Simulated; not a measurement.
## The energy per atom of Na4Ti5O12 (P-3)

Wanted: Na4Ti5O12 (P-3) at rest, in the settings of the defect cells.

Method: plane-wave PAW DFT, r2SCAN; relaxation of a reference phase for chemical potentials; PAW set soft_1.

### Step 1. Starting point

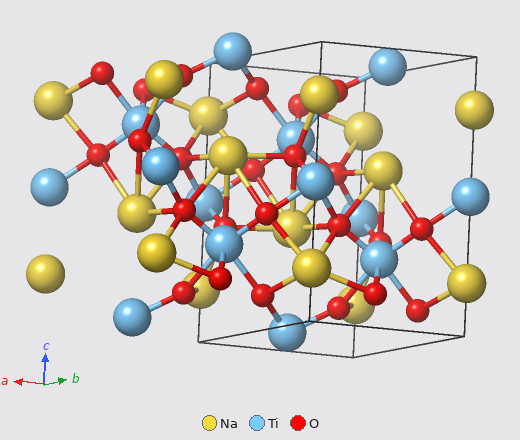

Start, viewed from a free direction; sodium yellow, titanium blue, oxygen red. 2×1×1 cells are drawn. Bonds to atoms that aren't drawn are left out. Some periodic images of atoms are drawn too.

### Step 2. Reference phase

Lattice and positions are set free, within the symmetry that the program keeps.

File r2scan/input.yaml:

```yaml
crystal:
  lattice:
    - [5.3154039, 0.0, 0.0]
    - [-2.657702, 4.6032748, 0.0]
    - [0.0, 0.0, 9.5435642]
  atoms:
    - { symbol: Na, position: [0.66666667, 0.33333333, 0.400489] }
    - { symbol: Na, position: [0.33333333, 0.66666667, 0.599511] }
    - { symbol: Na, position: [0.0, 0.0, 0.80992829] }
    - { symbol: Na, position: [0.0, 0.0, 0.19007171] }
    - { symbol: Ti, position: [0.33333333, 0.66666667, 0.97198782] }
    - { symbol: Ti, position: [0.0, 0.0, 0.5] }
    - { symbol: Ti, position: [0.33333333, 0.66666667, 0.28229657] }
    - { symbol: Ti, position: [0.66666667, 0.33333333, 0.02801218] }
    - { symbol: Ti, position: [0.66666667, 0.33333333, 0.71770343] }
    - { symbol: O, position: [0.42746044, 0.01662624, 0.87778363] }
    - { symbol: O, position: [0.5891658, 0.57253956, 0.87778363] }
    - { symbol: O, position: [0.98337376, 0.4108342, 0.87778363] }
    - { symbol: O, position: [0.7632212, 0.09529155, 0.62126741] }
    - { symbol: O, position: [0.90470845, 0.66792965, 0.62126741] }
    - { symbol: O, position: [0.01662624, 0.5891658, 0.12221637] }
    - { symbol: O, position: [0.66792965, 0.7632212, 0.37873259] }
    - { symbol: O, position: [0.09529155, 0.33207035, 0.37873259] }
    - { symbol: O, position: [0.57253956, 0.98337376, 0.12221637] }
    - { symbol: O, position: [0.33207035, 0.2367788, 0.62126741] }
    - { symbol: O, position: [0.4108342, 0.42746044, 0.12221637] }
    - { symbol: O, position: [0.2367788, 0.90470845, 0.37873259] }
basis:
  ecutwfc: 500
  xc_grid: 2
hamiltonian:
  xc: r2scan
  pseudopotentials: { kind: paw, paw: { folder: soft_1 } }
kpoints:
  mp_grid: { grid: [6, 6, 3] }
scf:
  occupations: { method: fermi_dirac, width: 0.01 }
  max_iter: 150
output:
  forces: true
  stress: true
relax:
  f_tol: 0.01
  max_steps: 60
  cell: {}
checkpoint:
  write: "../r2scan.run"
  compress: false
  write_wavefunctions: false
  write_every: 100000
```

Command:

```sh
> dft run input.yaml --threads 4 --pin off --max-ram 6594MiB --backend cpu --events-out ev --progress --plain --runs-dir out
```

Numbers of over 12 decimals in the logs are rounded to 6 here.

Output:

```text
[... repeated set-up lines and file paths are left out, and long positions are rounded to six places ...]
Engine: dft, aarch64-unknown-linux-gnu
Pseudopotentials: kind: paw
Pseudopotential: Na, paw, valence charge 9, recommended cutoff 500 eV (meta_gga), soft_1/Na.paw
Pseudopotential: Ti, paw, valence charge 12, recommended cutoff 500 eV (meta_gga), soft_1/Ti.paw
Pseudopotential: O, paw, valence charge 6, recommended cutoff 500 eV (meta_gga), soft_1/O.paw
Functional definition: r2SCAN
  parameter k0 = 0.174
  parameter k1 = 0.065
  parameter a1 = 4.9479
  exchange = r2scan_x(k0 = k0, k1 = k1, a1 = a1)
  correlation = r2scan_c
Crystal: 21 atoms, lattice volume = 233.514 Å³
Basis set: ecut = 500 eV, 5891 PW (Γ), exchange–correlation on 80×80×144 points (8 copies of the dense FFT grid, shifted against one another)
Bands: 105, of which v1, the nominal top of the filled ones, is band 84 counted from 1 (83 counted from 0)
Symmetry: 6 space group operations
Space group: P-3 (ITA 147), of the structure as read, at distance tolerance 6.2e-5 Å
k-points: 22 of 108
Non-local potential: Na, projectors of the file, l = 0: 3, l = 1: 2, l = 2: 1
Non-local potential: Ti, projectors of the file, l = 0: 3, l = 1: 2, l = 2: 3, l = 3: 1
Non-local potential: O, projectors of the file, l = 0: 2, l = 1: 2, l = 2: 1
PAW form: soft (Blöchl's): semilocal exchange-correlation on the pseudo side does not see the compensation charge
PAW frozen core: Na, regenerated for the run's functional (the file was generated under x = pbe(κ = 0.804, μ = 0.219515), c = pbe(β = 0.066725))
PAW frozen core: Ti, regenerated for the run's functional (the file was generated under x = pbe(κ = 0.804, μ = 0.219515), c = pbe(β = 0.066725))
PAW frozen core: O, regenerated for the run's functional (the file was generated under x = pbe(κ = 0.804, μ = 0.219515), c = pbe(β = 0.066725))
PAW one-centre angular grid: Na, 302 points (default); XC on 317 of its mesh's 2451 points in the sphere
PAW one-centre angular grid: Ti, 590 points (default); XC on 160 Gauss nodes
PAW one-centre angular grid: O, 302 points (default); XC on 160 Gauss nodes
Initial density: superposition of atomic densities (chi_scale 0.1, normalization cell, long waves kept (reshape's long-wave potential 0.18 eV rms))
Initial wavefunctions: pseudopotential atomic-orbital guess
Functional: x = r2scan, c = r2scan; τ floored in thin density (d = 2e-4 eV/Å³)
SCF iter   1: F=—  HF=-25331.410999 eV  |F-HF|=—  |Δ(HF+E_count)|=         —  Δρ=7.83e-2  dr2=1.20e1  dr2_τ=1.41e0  ethr=3.10e-3  ⟨swp⟩=5.0  Hψ=7073  notcnv=0  defer=111
preconditioner: auto → Resta (q_TF=auto, 2.583 Å⁻¹)  ε∞=4.1  [insulator: Δε(μ)=3.140 eV  Ē_g=15.169 eV  σ=0.010 eV  W_gap=1.00  n_scr=66 (ndim 8)  ℏωp=26.6 eV  f_vac=0.000  D(μ)=0.00/eV (n_scr^D=0)  ε∞_Penn≈4.1]
SCF iter   2: F=—  HF=-25330.666868 eV  |F-HF|=—  |Δ(HF+E_count)|=   7.44e-1  Δρ=3.93e-2  dr2=2.45e0  dr2_τ=3.58e-1  ethr=3.10e-3  ⟨swp⟩=2.0  Hψ=4517  notcnv=0  defer=345
SCF iter   3: F=—  HF=-25330.855171 eV  |F-HF|=—  |Δ(HF+E_count)|=   1.88e-1  Δρ=2.01e-2  dr2=1.15e0  dr2_τ=6.93e-2  ethr=1.46e-3  ⟨swp⟩=3.1  Hψ=3477  notcnv=0  defer=169
automatic band count: iteration 3 solves 97 bands in place of 105: the levels show a gap, and the empty bands left out lie too high to hold charge; the band table lists the bands solved (type scf.n_extra_bands for more)
SCF iter   4: F=—  HF=-25330.842356 eV  |F-HF|=—  |Δ(HF+E_count)|=   1.28e-2  Δρ=6.86e-3  dr2=9.45e-2  dr2_τ=8.52e-3  ethr=6.85e-4  ⟨swp⟩=3.5  Hψ=3568  notcnv=0  defer=163
SCF iter   5: F=—  HF=-25330.855984 eV  |F-HF|=—  |Δ(HF+E_count)|=   1.36e-2  Δρ=2.60e-3  dr2=1.85e-2  dr2_τ=1.51e-3  ethr=5.63e-5  ⟨swp⟩=3.4  Hψ=3572  notcnv=0  defer=157
SCF iter   6: F=—  HF=-25330.855597 eV  |F-HF|=—  |Δ(HF+E_count)|=   3.87e-4  Δρ=1.14e-3  dr2=3.25e-3  dr2_τ=2.56e-4  ethr=1.10e-5  ⟨swp⟩=3.7  Hψ=4048  notcnv=0  defer=157
SCF iter   7: F=—  HF=-25330.856504 eV  |F-HF|=—  |Δ(HF+E_count)|=   9.07e-4  Δρ=4.85e-4  dr2=8.08e-4  dr2_τ=4.97e-5  ethr=1.94e-6  ⟨swp⟩=2.6  Hψ=2994  notcnv=0  defer=157
SCF iter   8: F=—  HF=-25330.856467 eV  |F-HF|=—  |Δ(HF+E_count)|=   3.66e-5  Δρ=1.47e-4  dr2=5.47e-5  dr2_τ=4.00e-6  ethr=4.81e-7  ⟨swp⟩=2.5  Hψ=2912  notcnv=0  defer=157
SCF iter   9: F=—  HF=-25330.856729 eV  |F-HF|=—  |Δ(HF+E_count)|=   2.62e-4  Δρ=4.26e-5  dr2=5.56e-6  dr2_τ=2.43e-7  ethr=3.26e-8  ⟨swp⟩=2.0  Hψ=3217  notcnv=0  defer=157
SCF iter  10: F=—  HF=-25330.856731 eV  |F-HF|=—  |Δ(HF+E_count)|=   1.61e-6  Δρ=1.32e-5  dr2=4.13e-7  dr2_τ=3.85e-8  ethr=3.31e-9  ⟨swp⟩=2.0  Hψ=3101  notcnv=0  defer=157
SCF iter  11: F=-25330.856731 eV  HF=-25330.856731 eV  |F-HF|=1.59e-8  |Δ(HF+E_count)|=   7.38e-8  Δρ=5.19e-6  dr2=5.90e-8  dr2_τ=5.87e-9  ethr=5.95e-11  ⟨swp⟩=4.0  Hψ=7657  notcnv=0
SCF 1 converged in 11 iterations: F = -25330.856731 eV  dr2 = 5.90e-8
  greatest PAW one-centre occupation: 1.002 electrons in one spin orbital (limit 2), on the Na atom at site 3 (counted from 0), in its partial waves of l = 0
relax step   1: F+E_penalty+E_count = -25330.85673078 eV  Δ(F+E_penalty+E_count) = +0.000e0 eV  max|allowed force component| = 2.291e-1 eV/Å  Δτ_max = 0.0000 Å  P = -0.621 GPa  Ω = 233.514 Å³  (11 SCF iters, dr2 threshold 1.00e-7 eV, accepted)
[... the SCF cycles and remarks between the steps are left out from here to the last step ...]
relax step   2: F+E_penalty+E_count = -25330.86123463 eV  Δ(F+E_penalty+E_count) = -4.504e-3 eV  max|allowed force component| = 1.061e-1 eV/Å  Δτ_max = 0.0049 Å  P = -0.164 GPa  Ω = 233.166 Å³  energy of the carried Pulay correction = +2.492e-4 eV  (6 SCF iters, dr2 threshold 2.10e-6 eV, accepted)
relax step   3: F+E_penalty+E_count = -25330.86323170 eV  Δ(F+E_penalty+E_count) = -1.997e-3 eV  max|allowed force component| = 2.660e-2 eV/Å  Δτ_max = 0.0060 Å  P = +0.096 GPa  Ω = 233.112 Å³  energy of the carried Pulay correction = +2.880e-4 eV  (7 SCF iters, dr2 threshold 7.04e-7 eV, accepted)
relax step   4: F+E_penalty+E_count = -25330.86339472 eV  Δ(F+E_penalty+E_count) = -1.630e-4 eV  max|allowed force component| = 1.036e-2 eV/Å  Δτ_max = 0.0076 Å  P = +0.008 GPa  Ω = 233.316 Å³  energy of the carried Pulay correction = +1.418e-4 eV  (8 SCF iters, dr2 threshold 4.42e-8 eV, accepted)
relax step   5: F+E_penalty+E_count = -25330.86343382 eV  Δ(F+E_penalty+E_count) = -3.910e-5 eV  max|allowed force component| = 5.771e-3 eV/Å  Δτ_max = 0.0027 Å  P = +0.013 GPa  Ω = 233.313 Å³  energy of the carried Pulay correction = +1.438e-4 eV  (7 SCF iters, dr2 threshold 1.65e-8 eV, accepted)
Initial wavefunctions: pseudopotential atomic-orbital guess (no wavefunctions were taken with the density)
iter 1 solved again at ethr=2.17e-8 eV; its pass at ethr=3.10e-3 eV (dr2=3.64e-5 eV) is discarded
SCF iter   1: F=—  HF=-25330.862981 eV  |F-HF|=—  |Δ(HF+E_count)|=         —  Δρ=4.73e-6  dr2=1.13e-8  dr2_τ=1.90e-8  ethr=2.17e-8  ⟨swp⟩=4.0  Hψ=14754  notcnv=0
SCF iter   2: F=—  HF=-25330.863222 eV  |F-HF|=—  |Δ(HF+E_count)|=   2.41e-4  Δρ=2.84e-6  dr2=7.08e-9  dr2_τ=2.01e-9  ethr=6.72e-12  ⟨swp⟩=3.0  Hψ=4425  notcnv=0
SCF iter   3: F=—  HF=-25330.863222 eV  |F-HF|=—  |Δ(HF+E_count)|=   2.16e-9  Δρ=1.43e-6  dr2=2.48e-9  dr2_τ=6.17e-10  ethr=4.21e-12  ⟨swp⟩=2.0  Hψ=3258  notcnv=0
SCF iter   4: F=—  HF=-25330.863222 eV  |F-HF|=—  |Δ(HF+E_count)|=  6.15e-10  Δρ=3.45e-7  dr2=3.74e-10  dr2_τ=2.64e-11  ethr=1.48e-12  ⟨swp⟩=2.6  Hψ=3614  notcnv=0
SCF iter   5: F=-25330.863222 eV  HF=-25330.863222 eV  |F-HF|=0.00e0  |Δ(HF+E_count)|=  3.64e-12  Δρ=1.04e-7  dr2=4.03e-11  dr2_τ=2.12e-12  ethr=1.00e-12  ⟨swp⟩=4.0  Hψ=6615  notcnv=0
SCF 6 converged in 5 iterations: F = -25330.863222 eV  dr2 = 4.03e-11
relax step   6: F+E_penalty+E_count = -25330.86322156 eV  Δ(F+E_penalty+E_count) = +2.123e-4 eV  max|allowed force component| = 5.817e-3 eV/Å  Δτ_max = 0.0000 Å  P = +0.014 GPa  Ω = 233.313 Å³  stress off target by 3.49e-2 GPa  SCF on the basis re-selected at this cell (its energy is not comparable with the rows above)  (5 SCF iters)
basis re-selected at this cell: Δ(F+E_penalty+E_count) = +2.123e-4 eV, ΔP = +0.001 GPa vs the last step (what re-selecting the basis moved, of the pressure what is left beyond the Pulay correction that the steps carried, after the strain that the cell walked [...]
SCF converged after 5 iterations
Free energy (F): -25330.863222 eV
Harris-Foulkes:  -25330.863222 eV  (|F-HF|=0.00e0)
Internal energy: -25330.863222 eV  (E = F + TS)
E sigma→0 (E₀):  -25330.863222 eV
Fermi energy:    8.211358 eV
--- Per-component energies (eV) ---
  E_band       = -1972.254451
  E_kinetic    = 3895.581811
  E_local      = -14124.731102  (includes V_loc(G=0)·N_el)
  E_nonlocal   = 2020.655945
  E_hartree    = 5104.359927
  E_xc         = -1566.479206
  E_vxc        = -2261.531447  (∫ρ·V_xc dr)
  E_paw        = -8408.264682  (= ΣΔE_a)
  E_vpaw       = -1861.548279  (= ΣTr[D̂ρ^β])
  E_aug_tail   = 0.002805  (compensation charges beyond the density's cutoff)
  E_vtau       = 150.595933  (kinetic-family band-sum trace: ∫τ·v_τ [+ j·A + Jᵃ·Aᵃ] dr)
  E_ewald      = -12250.233074
  E_core_change = -1.755644  (= ΣΔE_core)
  E_smearing   = -0.000000  (= −TS)
  E_closure    = 0.000000  (closes the sum)
  Σ components = -25330.863222   (vs F -25330.863222, Δ=0.00e0)
--- Forces (eV/Å), atoms counted from 1 ---
  atom   1  Na    -0.00000000     0.00000000     0.00180689
  atom   2  Na     0.00000000    -0.00000000    -0.00180689
  atom   3  Na     0.00000000     0.00000000     0.00095120
  atom   4  Na    -0.00000000    -0.00000000    -0.00095120
  atom   5  Ti    -0.00000000    -0.00000000    -0.00226395
  atom   6  Ti     0.00000000     0.00000000     0.00000000
  atom   7  Ti     0.00000000     0.00000000    -0.00581740
  atom   8  Ti     0.00000000     0.00000000     0.00226395
  atom   9  Ti    -0.00000000    -0.00000000     0.00581740
  atom  10  O     -0.00096006    -0.00555757     0.00211980
  atom  11  O     -0.00433297     0.00361023     0.00211980
  atom  12  O      0.00529303     0.00194735     0.00211980
  atom  13  O     -0.00194162    -0.00178787     0.00036961
  atom  14  O      0.00251915    -0.00078755     0.00036961
  atom  15  O     -0.00529303    -0.00194735    -0.00211980
  atom  16  O      0.00057753    -0.00257542    -0.00036961
  atom  17  O     -0.00251915     0.00078755    -0.00036961
  atom  18  O      0.00096006     0.00555757    -0.00211980
  atom  19  O     -0.00057753     0.00257542     0.00036961
  atom  20  O      0.00433297    -0.00361023    -0.00211980
  atom  21  O      0.00194162     0.00178787    -0.00036961
  max |Σ_I F_I| component: 3.47e-18 eV/Å
--- Stress (GPa, compression-positive) ---
        0.034944      -0.000001       0.000000
        0.000001       0.034944      -0.000000
        0.000000      -0.000000      -0.026725
  P = ⅓ Tr σ = 0.0144 GPa (0.144 kbar)
--- Relaxed structure (5 steps of the walk, 5 accepted, 1 SCFs on fresh bases) ---
  F+E_penalty+E_count = -25330.86322156 eV   max|allowed force component| = 5.817e-3 eV/Å   (the final SCF, on the basis selected at the relaxed cell)
  cell:  # Å, volume = 233.3133 Å³
    - [5.314289, 2.88614599682791e-8, 0]
    - [-2.657145, 4.602309, 0]
    - [0, 0, 9.539345]
  atoms:
    - { symbol: Na, position: [0.666667, 0.333333, 0.398597] }
    - { symbol: Na, position: [0.333333, 0.666667, 0.601403] }
    - { symbol: Na, position: [0, 0, 0.810892] }
    - { symbol: Na, position: [0, 0, 0.189108] }
    - { symbol: Ti, position: [0.333333, 0.666667, 0.971636] }
    - { symbol: Ti, position: [0, 0, 0.500000] }
    - { symbol: Ti, position: [0.333333, 0.666667, 0.283025] }
    - { symbol: Ti, position: [0.666667, 0.333333, 0.028364] }
    - { symbol: Ti, position: [0.666667, 0.333333, 0.716975] }
    - { symbol: O, position: [0.429005, 0.015890, 0.877696] }
    - { symbol: O, position: [0.586885, 0.570995, 0.877696] }
    - { symbol: O, position: [0.984110, 0.413115, 0.877696] }
    - { symbol: O, position: [0.765459, 0.097626, 0.621246] }
    - { symbol: O, position: [0.902374, 0.667832, 0.621246] }
    - { symbol: O, position: [0.015890, 0.586885, 0.122304] }
    - { symbol: O, position: [0.667832, 0.765459, 0.378754] }
    - { symbol: O, position: [0.097626, 0.332168, 0.378754] }
    - { symbol: O, position: [0.570995, 0.984110, 0.122304] }
    - { symbol: O, position: [0.332168, 0.234541, 0.621246] }
    - { symbol: O, position: [0.413115, 0.429005, 0.122304] }
    - { symbol: O, position: [0.234541, 0.902374, 0.378754] }
```

Elapsed: 82 s, on 4 threads of Arm Neoverse V1, shared host; peak memory 1.4 GiB; 5.4 min of CPU time.

The steps of the relaxation:

```
step  energy less that of the first step (eV)  largest force component (eV/Å)  pressure (GPa)  volume (Å³)
   1                                   0.0000                          0.2291           -0.62       233.51
   2                                  -0.0045                          0.1061           -0.16       233.17
   3                                  -0.0065                          0.0266            0.10       233.11
   4                                  -0.0067                          0.0104            0.01       233.32
   5                                  -0.0067                          0.0058            0.01       233.31
  6*                                  -0.0065                          0.0058            0.01       233.31
```

Relaxation steps marked * repeat the geometry before them on a plane-wave basis chosen anew for their cell, so energy and pressure can jump there.

The run keeps the 6 symmetry operations that it works with, so distortions that break them were not tested.

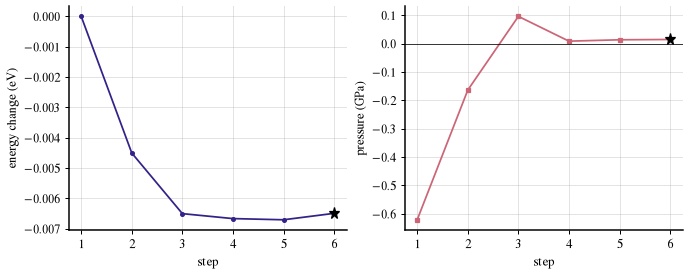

Energy and pressure along the relaxation. Stars mark steps on a basis chosen anew.

```
conventional cell, symmetrised  before  after  change
                         a (Å)   5.315  5.314  -0.0 %
                         b (Å)   5.315  5.314  -0.0 %
                         c (Å)   9.544  9.539  -0.0 %
              volume (Å³/atom)   11.12  11.11  -0.1 %
```

The atoms that moved most (Å, as changes of fractional coordinates times the final cell):

| atom | dx | dy | dz | length |
| --- | --- | --- | --- | --- |
| Na1 | 0.000 | 0.000 | -0.018 | 0.018 |
| Na2 | 0.000 | 0.000 | 0.018 | 0.018 |
| O13 | 0.006 | 0.011 | 0.000 | 0.012 |
| O21 | -0.006 | -0.011 | 0.000 | 0.012 |
| O19 | 0.006 | -0.010 | 0.000 | 0.012 |
| O17 | 0.012 | 0.000 | 0.000 | 0.012 |
| O16 | -0.006 | 0.010 | 0.000 | 0.012 |
| O14 | -0.012 | 0.000 | 0.000 | 0.012 |

Final coordinates:

```xyz
21
Lattice="5.3143 0.0000 0.0000 -2.6571 4.6023 0.0000 0.0000 0.0000 9.5393" Properties=species:S:1:pos:R:3 pbc="T T T"
Na    2.6571    1.5341    3.8023
Na    0.0000    3.0682    5.7370
Na    0.0000    0.0000    7.7354
Na    0.0000    0.0000    1.8040
Ti    0.0000    3.0682    9.2688
Ti    0.0000    0.0000    4.7697
Ti    0.0000    3.0682    2.6999
Ti    2.6571    1.5341    0.2706
Ti    2.6571    1.5341    6.8395
O     2.2376    0.0731    8.3726
O     1.6017    2.6279    8.3726
O     4.1321    1.9013    8.3726
O     3.8085    0.4493    5.9263
O     3.0209    3.0736    5.9263
O    -1.4750    2.7010    1.1667
O     1.5151    3.5229    3.6131
O    -0.3638    1.5287    3.6131
O     0.4195    4.5292    1.1667
O     1.1420    1.0794    5.9263
O     1.0555    1.9744    1.1667
O    -1.1513    4.1530    3.6131
```

Numbers from this step:

```yaml
energy_per_atom_on_the_program_s_zero: -1206.2316 eV
```

The relaxation ends with a largest force component of 0.0058 eV/Å and a pressure of 0.01 GPa.

### Step 3. Results

| Property | Result |
| --- | --- |
| formation energy from Na (bcc), Ti (hcp) and O (O2 molecule) | -2.984 eV/atom |
| volume per atom, start and end | 11.12 and 11.11 Å³ |
| cell vectors at the end, lengths | 5.314, 5.314, 9.539 Å |

What this shows: The cell shrank by 0.1 % in volume. First to last step the energy falls by 0.006 eV, across changes of basis; the largest move, 0.018 Å, is that of Na1 and 1 other atom alike. The energy per atom is on the program's own zero and has a meaning only in differences between runs alike.

[Logs are printed without paths, hosts, clocks, repeated set-up lines and the standing remarks that a program may print on its own settings, such as how far it seeks lower states.]

[Elemental Th, Pa, Ac and Ra were run at their measured lattice, without relaxation.]

[Hosts, paths, dates, database ids (printed as entryN), source tags and the programs' standing remarks are cut or masked in the printed files.]
